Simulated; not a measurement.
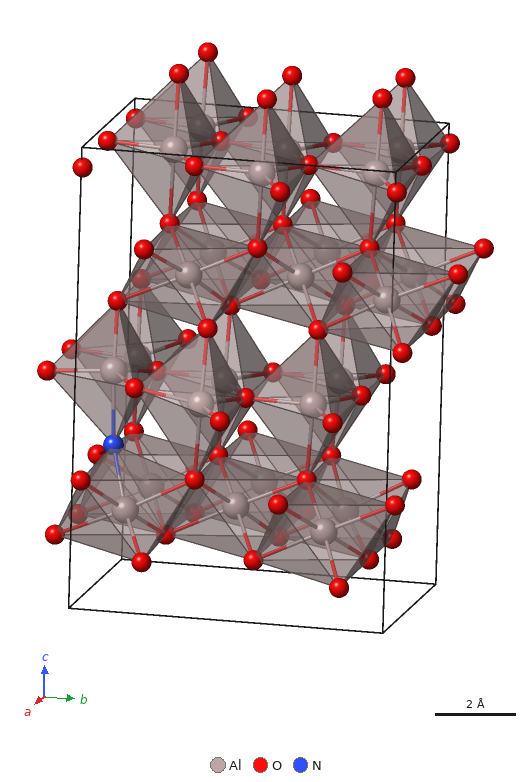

Fig. 1: The structure (polyhedral view of the cell of the calculation, seen slightly off an axis; polyhedra are completed across the faces of the cell).

Single-point calculation, with input and output: Al₂₄NO₃₆ (charge −1) (part 1 of 3)

System: Al₂₄NO₃₆ (defect cell, 61 atoms in the cell, total charge −1).
Method: DFT PBE, scalar-relativistic, plane waves, PAW, spin-polarised.

The structure derives from a Materials Project entry.

## Output
```
Engine: dft, aarch64-unknown-linux-gnu
Pseudopotentials: kind: paw
Pseudopotential: Al, paw, valence charge 3, recommended cutoff 420 eV (normal), Al.paw
Pseudopotential: O, paw, valence charge 6, recommended cutoff 420 eV (normal), O.paw
Pseudopotential: N, paw, valence charge 5, recommended cutoff 420 eV (normal), N.paw
Functional definition: PBE
  parameter kappa = 0.804
  parameter beta = 0.06672455060314922
  exchange = pbe_x(kappa = kappa, mu = beta*pi^2/3)
  correlation = pbe_c(beta = beta)
Crystal: 61 atoms, lattice volume = 539.972 Å³
Basis set: ecut = 420 eV, 10503 PW (Γ), exchange–correlation on 90×108×160 points (8 copies of the dense FFT grid, shifted against one another)
Bands: 209, of which v1, the nominal top of the filled ones, is band 147 counted from 1 (146 counted from 0)
Symmetry: 1 space group operations
Space group: P1 (ITA 1), of the structure as read, at distance tolerance 8.1e-5 Å
Magnetic group: BNS 1.1 (UNI 1), of the structure as read, at distance tolerance 8.1e-5 Å
k-points: 4
Non-local potential: Al, projectors of the file, l = 0: 2, l = 1: 2, l = 2: 1
Non-local potential: O, projectors of the file, l = 0: 2, l = 1: 2, l = 2: 1
Non-local potential: N, projectors of the file, l = 0: 2, l = 1: 2, l = 2: 1
PAW form: soft (Blöchl's): semilocal exchange-correlation on the pseudo side does not see the compensation charge
PAW one-centre angular grid: Al, 110 points (default); XC on 64 Gauss nodes
PAW one-centre angular grid: O, 110 points (default); XC on 64 Gauss nodes
PAW one-centre angular grid: N, 110 points (default); XC on 64 Gauss nodes
Initial density: superposition of atomic densities (chi_scale 0.1, normalization cell, long waves kept (reshape's long-wave potential 0.13 eV rms))
Starting moments: Σ|m| = 0.82 μB on 4 of 61 sites
Initial wavefunctions: pseudopotential atomic-orbital guess
Functional: x = pbe(κ = 0.804, μ = 0.2195149727645171), c = pbe(β = 0.06672455060314922)
SCF iter   1: F=—  HF=-33806.555328 eV  |F-HF|=—  |Δ(HF+E_count)|=         —  Δρ=6.78e-2 (↑6.48e-2 ↓6.78e-2)  dr2=9.57e1  dr2_m=1.15e-1  M=0.000 μB ∫|m|=0.146 μB  β_m=0.30  ethr=3.10e-3  ⟨swp⟩=5.8  Hψ=7026  notcnv=0  defer=290
preconditioner: auto → Resta (q_TF=auto, 2.465 Å⁻¹)  ε∞=3.3  [insulator: Δε(μ)=4.212 eV  Ē_g=17.901 eV  σ=0.050 eV  W_gap=1.00  n_scr=140 (ndim 8)  ℏωp=27.4 eV  f_vac=0.000  D(μ)=0.00/eV (n_scr^D=0)  ε∞_Penn≈3.3]
spin=Collinear: Resta preconditioning applied to the charge; magnetization (m = ρ↑ − ρ↓) channel mixes plain (no charge-response kernel on spin).
SCF iter   2: F=—  HF=-33785.083802 eV  |F-HF|=—  |Δ(HF+E_count)|=    2.15e1  Δρ=3.32e-2 (↑3.14e-2 ↓3.32e-2)  dr2=2.49e1  dr2_m=5.93e-2  M=0.000 μB ∫|m|=0.118 μB  β_m=0.30  ethr=3.10e-3  ⟨swp⟩=2.0  Hψ=3153  notcnv=0  defer=446
SCF iter   3: F=—  HF=-33778.957303 eV  |F-HF|=—  |Δ(HF+E_count)|=    6.13e0  Δρ=1.75e-2 (↑1.75e-2 ↓1.71e-2)  dr2=3.19e0  dr2_m=3.15e-2  M=0.000 μB ∫|m|=0.099 μB  β_m=0.30  ethr=3.10e-3  ⟨swp⟩=2.5  Hψ=3106  notcnv=0  defer=448
SCF iter   4: F=—  HF=-33778.542675 eV  |F-HF|=—  |Δ(HF+E_count)|=   4.15e-1  Δρ=3.93e-3 (↑3.93e-3 ↓3.74e-3)  dr2=2.11e-1  dr2_m=1.21e-2  M=0.098 μB ∫|m|=0.144 μB  β_m=0.30  ethr=1.09e-3  ⟨swp⟩=2.2  Hψ=2324  notcnv=0  defer=448
SCF iter   5: F=—  HF=-33778.566527 eV  |F-HF|=—  |Δ(HF+E_count)|=   2.39e-2  Δρ=2.26e-3 (↑1.86e-3 ↓2.26e-3)  dr2=3.36e-2  dr2_m=1.08e-2  M=0.004 μB ∫|m|=0.068 μB  β_m=0.30  ethr=7.17e-5  ⟨swp⟩=2.0  Hψ=2836  notcnv=0  defer=448
SCF iter   6: F=—  HF=-33778.577183 eV  |F-HF|=—  |Δ(HF+E_count)|=   1.07e-2  Δρ=1.51e-3 (↑1.51e-3 ↓1.50e-3)  dr2=1.28e-2  dr2_m=5.12e-3  M=0.021 μB ∫|m|=0.062 μB  β_m=0.30  ethr=1.14e-5  ⟨swp⟩=2.0  Hψ=2112  notcnv=0  defer=448
SCF iter   7: F=—  HF=-33778.585707 eV  |F-HF|=—  |Δ(HF+E_count)|=   8.52e-3  Δρ=9.46e-4 (↑8.39e-4 ↓9.46e-4)  dr2=2.19e-3  dr2_m=3.34e-3  M=0.010 μB ∫|m|=0.047 μB  β_m=0.30  ethr=4.35e-6  ⟨swp⟩=2.0  Hψ=2384  notcnv=0  defer=448
SCF iter   8: F=—  HF=-33778.587525 eV  |F-HF|=—  |Δ(HF+E_count)|=   1.82e-3  Δρ=6.45e-4 (↑6.45e-4 ↓5.78e-4)  dr2=3.79e-4  dr2_m=1.75e-3  M=0.015 μB ∫|m|=0.041 μB  β_m=0.30  ethr=7.45e-7  ⟨swp⟩=2.0  Hψ=2384  notcnv=0  defer=448
Mixer restart at iter 8: flushing history
spin-set hold released at iteration 8 (site moments contracting): the magnetisation degrees of freedom join the quasi-Newton model from the next iteration; the mixer history was flushed
SCF iter   9: F=—  HF=-33778.587919 eV  |F-HF|=—  |Δ(HF+E_count)|=   3.94e-4  Δρ=4.89e-4 (↑4.72e-4 ↓4.89e-4)  dr2=2.15e-4  dr2_m=1.10e-3  M=0.011 μB ∫|m|=0.033 μB  β_m=0.65  ethr=1.29e-7  ⟨swp⟩=2.0  Hψ=1817  notcnv=0  defer=448
SCF iter  10: F=—  HF=-33778.588748 eV  |F-HF|=—  |Δ(HF+E_count)|=   8.29e-4  Δρ=2.67e-4 (↑2.67e-4 ↓1.85e-4)  dr2=1.56e-3  dr2_m=2.69e-5  M=0.010 μB ∫|m|=0.015 μB  β_m=0.52  ethr=7.31e-8  ⟨swp⟩=2.5  Hψ=2834  notcnv=0  defer=448
SCF iter  11: F=—  HF=-33778.588587 eV  |F-HF|=—  |Δ(HF+E_count)|=   1.61e-4  Δρ=5.62e-5 (↑4.56e-5 ↓5.62e-5)  dr2=7.40e-6  dr2_m=1.13e-5  M=0.004 μB ∫|m|=0.006 μB  β_m=0.76  ethr=7.31e-8  ⟨swp⟩=2.6  Hψ=2740  notcnv=0  defer=448
SCF iter  12: F=—  HF=-33778.590329 eV  |F-HF|=—  |Δ(HF+E_count)|=   1.74e-3  Δρ=2.91e-5 (↑2.91e-5 ↓2.59e-5)  dr2=4.32e-6  dr2_m=2.23e-6  M=0.002 μB ∫|m|=0.003 μB  β_m=0.73  ethr=2.52e-9  ⟨swp⟩=3.0  Hψ=2850  notcnv=0  defer=448
SCF iter  13: F=—  HF=-33778.590330 eV  |F-HF|=—  |Δ(HF+E_count)|=   1.33e-6  Δρ=1.55e-5 (↑1.38e-5 ↓1.55e-5)  dr2=3.88e-7  dr2_m=9.01e-7  M=0.001 μB ∫|m|=0.002 μB  β_m=0.86  ethr=1.47e-9  ⟨swp⟩=2.5  Hψ=2442  notcnv=0  defer=448
SCF iter  14: F=—  HF=-33778.590331 eV  |F-HF|=—  |Δ(HF+E_count)|=   1.17e-6  Δρ=6.77e-6 (↑6.77e-6 ↓5.53e-6)  dr2=1.33e-7  dr2_m=1.49e-7  M=0.001 μB ∫|m|=0.001 μB  β_m=0.93  ethr=3.40e-11  ⟨swp⟩=18.8  Hψ=11926  notcnv=0
SCF iter  15: F=—  HF=-33778.590332 eV  |F-HF|=—  |Δ(HF+E_count)|=   1.88e-7  Δρ=2.19e-6 (↑2.13e-6 ↓2.19e-6)  dr2=2.97e-8  dr2_m=1.41e-8  M=0.000 μB ∫|m|=0.000 μB  β_m=0.97  ethr=3.40e-11  ⟨swp⟩=4.0  Hψ=4928  notcnv=0
SCF iter  16: F=—  HF=-33778.590332 eV  |F-HF|=—  |Δ(HF+E_count)|=   2.80e-8  Δρ=1.60e-6 (↑1.59e-6 ↓1.60e-6)  dr2=3.74e-8  dr2_m=5.22e-10  M=0.000 μB ∫|m|=0.000 μB  β_m=0.77  ethr=1.01e-11  ⟨swp⟩=3.5  Hψ=4036  notcnv=0
SCF iter  17: F=-33778.590332 eV  HF=-33778.590332 eV  |F-HF|=7.28e-12  |Δ(HF+E_count)|=   9.05e-9  Δρ=1.73e-7 (↑1.53e-7 ↓1.73e-7)  dr2=3.55e-10  dr2_m=2.47e-11  M=0.000 μB ∫|m|=0.000 μB  ethr=1.01e-11  ⟨swp⟩=3.0  Hψ=3768  notcnv=0
SCF 1 converged in 17 iterations: F = -33778.590332 eV  dr2 = 3.55e-10
  greatest PAW one-centre occupation: 0.868 electrons in one spin orbital (limit 2), on the O atom at site 25 (counted from 0), in its partial waves of l = 0
```

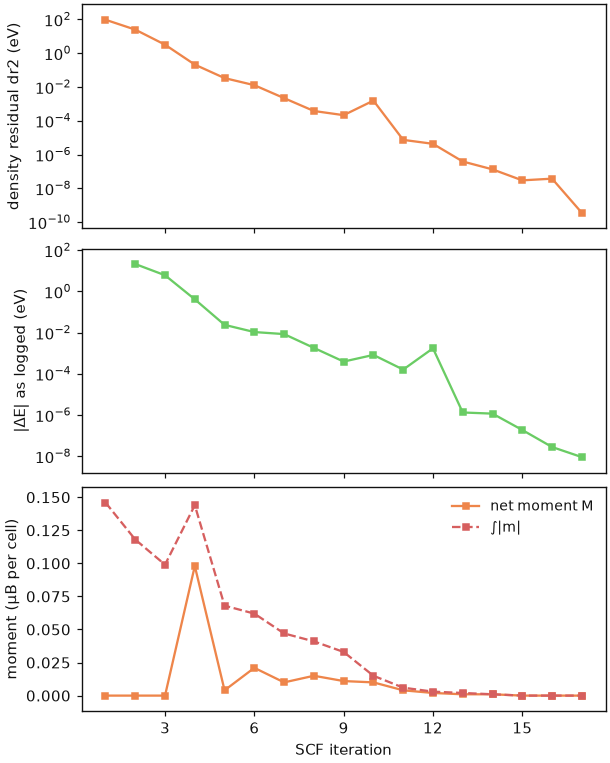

Fig. 2: Convergence of the self-consistent field: density residual dr2, size of the energy change and magnetic moment against the SCF iteration. The residual comes down, with one marked jump up, by a factor of about 7, at step 10. The net moment stays at 0.0 μB per cell, and ∫|m| falls to zero.

```
WARN: the starting moments were not kept: the SCF closed with an absolute magnetisation of 9.5e-6 μB, where they sum to 0.82 μB in size (4 sites). That is at most 0.1 of that sum. Measured as dr2_m measures the in/out step, that magnetisation stands 2.7e-11 eV from none, at or under the dr2_threshold of 1.0e-7 eV: it is no larger than a step whose dr2_m would equal this threshold. The system may hold no moment; this SCF shows only that its start led to no more than that. To try another start: raise the starting moments (crystal.atoms[].spin, magnetization.per_species, magnetization.initial_magnetization, or on a non-collinear deck that types none of these the spinor_matrix: blocks that start its atoms; where the total moment is fixed, keep their sum and leave initial_magnetization as it is; typed ones take the place of any that the run laid by itself, positive ones on a crystal's lanthanoids without a Hubbard term where scf.initial_density.shell_occupations: [] is typed) or, if the notice of its spin-set hold's release reads "site moments contracting" or "site moments show no strong build", lengthen the hold (scf.mixing.spin_hold: { on: { confirm: 4 } }). Each may lead to a state that holds a moment. A second SCF, from the converged charge density, with the starting moments and any scf.initial_density.shell_occupations laid on it anew, would have followed, and was not run: the deck does not ask for one (magnetization.retry_lost_moments is false, the default). To let it run, set magnetization.retry_lost_moments: true and run the deck again, where that key's refused combinations let it; where memory then withholds it, that run's warning says so.
SCF converged after 17 iterations
Magnetization: 0.0000 μB (147.0000 up, 147.0000 down)
Absolute magnetization: 0.0000 μB (∫|ρ↑−ρ↓|, with the PAW one-centre terms)
Spin contamination: 0.0000 ħ² per cell (⟨S²⟩ above its minimum at these occupations)
Per-site moments (μB) at R_I (Å): [(-4.967215997300791e-8, 0.7609926527454057), (-8.06403976912803e-8, 0.7694907001814839), (-2.682085473800652e-8, 0.8071309659563973), (2.856630976954856e-9, 0.793351751496471), (-2.49135400801174e-8, 0.780380087432072), (3.4480726490316694e-9, 0.8025931363055043), (-7.829517285166716e-9, 0.7912753458620182), (2.733422997393616e-9, 0.7827860543925441), (-1.7788640817976437e-8, 0.7610098156100232), (2.8260709441167145e-9, 0.8046974423306401), (2.331095139105189e-9, 0.7854511125078527), (2.473010882582117e-9, 0.7933265304155819), (-4.2394384916594435e-9, 0.7083030028057794), (-2.6821047877960778e-8, 0.726409377470884), (-6.623622435578269e-9, 0.7155251881679522), (-2.3281295720374703e-10, 0.7115070946454631), (-6.196808739972478e-9, 0.706972832199501), (3.7847426069219434e-10, 0.7127539672390634), (4.4426502528215655e-10, 0.7151362936435688), (3.985003664004362e-10, 0.7135141679226435), (-2.6895949731475234e-10, 0.714252579913209), (6.219424133371076e-10, 0.7114601787988762), (6.869309326727437e-10, 0.7198536430036325), (1.165712135835846e-9, 0.7138553534792706), (3.295589923803854e-8, 0.7133947158154643), (-6.499978893485884e-8, 0.706972832199501), (-2.6133851165256856e-8, 0.7167719965021393), (-1.4535128199689152e-8, 0.7138359333008081), (-3.455902739125374e-9, 0.7144783263906446), (-1.4122919812002524e-8, 0.7115070946454631), (-4.041969675543096e-8, 0.7167680856318628), (-1.131813107013468e-8, 0.7114601787988762), (-2.5925742411044162e-8, 0.714252579913209), (-1.3126454638464905e-8, 0.7138553534792706), (-1.0899487436425837e-8, 0.714827353914924), (-1.0794131429556056e-8, 0.7127539672390634), (-1.7718095682453503e-8, 0.7854511125078527), (-7.443168574765386e-9, 0.734883872138535), (-1.4783999500554077e-8, 0.7993479019913092), (2.4697831011162633e-8, 0.8059538923781882), (-1.3210612649419398e-8, 0.7827860543925441), (3.333560963721055e-8, 0.7753787170876675), (-1.0834777668691306e-8, 0.7999462693895216), (2.1775725041413255e-8, 0.7844061171699606), (-1.210306649389518e-8, 0.8026665415480828), (2.207903117282427e-8, 0.7687951019504279), (-1.4630897553983608e-8, 0.760049347654561), (-2.6851836184836944e-8, 0.7948899805234415), (4.1441058542022424e-7, 0.7922129560679234), (9.784811715727984e-7, 0.5537748451837513), (2.5008107888873393e-7, 0.8071309659563973), (-5.373541494080337e-9, 0.7916019112923759), (4.2000265779032256e-7, 0.783698435618461), (-6.706548658647881e-9, 0.7771325193975631), (-6.945385620199026e-9, 0.8070998928178726), (-3.6906664928644887e-9, 0.793351751496471), (1.905405681748629e-8, 0.780380087432072), (-6.192220799995326e-9, 0.7835126698863961), (-5.5135577202728256e-9, 0.7815661790506299), (-6.080689138630334e-9, 0.8008507679783724), (2.104734776055636e-6, 0.5537748451837513)]
Free energy (F): -33778.590332 eV
Harris-Foulkes:  -33778.590332 eV  (|F-HF|=7.28e-12)
Internal energy: -33778.588549 eV  (E = F + TS)
E sigma→0 (E₀):  -33778.589441 eV
Entropy (-TS):   -0.001782 eV (-0.029 meV/atom)
Fermi energy:    12.189749 eV
--- Per-component energies (eV) ---
  E_band       = 298.764263
  E_kinetic    = 7256.114341
  E_local      = -12598.902730  (includes V_loc(G=0)·N_el)
  E_nonlocal   = 2007.250724
  E_hartree    = 4664.782564
  E_xc         = -3749.101076
  E_vxc        = -4267.491118  (∫ρ·V_xc dr)
  E_paw        = -17065.899265  (= ΣΔE_a)
  E_vpaw       = -1427.863479  (= ΣTr[D̂ρ^β])
  E_aug_tail   = 0.091512  (compensation charges beyond the density's cutoff)
  E_ewald      = -14292.924620
  E_smearing   = -0.001782  (= −TS)
  E_closure    = 0.000000  (closes the sum)
  E_deformation_potential = -17.880931  (in the stress; not in F)
  Σ components = -33778.590332   (vs F -33778.590332, Δ=0.00e0)
```

The run behind this (61 atoms in its input) took 5.4 min of wall time on 4 threads of Arm Neoverse N1, with a peak memory of 2.4 GiB. The command was `dft run input.yaml --threads 4 --pin off --max-ram 10240MiB --backend cpu --events-out ev --progress --plain --runs-dir out`. The host was shared, and the program was a development build.
